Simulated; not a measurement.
# SnI₄: zone-centre modes as displacements

SnI₄ (space group P4̄3m, No. 215), with a = 5.853 Å. Drawn are two of the zone-centre modes. The arrows give direction and relative size of each atom's displacement. Modes computed with LDA by linear response (a plane-wave cutoff of 871 eV and 6 × 6 × 6 k-points).

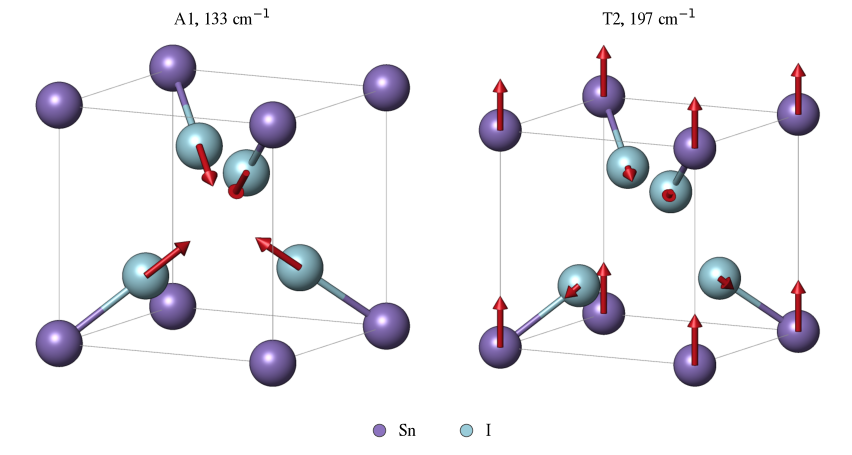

- The A1 mode at 133 cm⁻¹: only I atoms move.
- The T2 mode at 197 cm⁻¹ is threefold, so the motion can also point elsewhere; in it Sn has 63 % of the kinetic energy.

Run time: 36 s on 8 threads of Arm Neoverse V2, shared host (DFPT phonons, LDA, SnI4, 5 atoms, k-mesh 6×6×6, cutoff 870.8 eV).
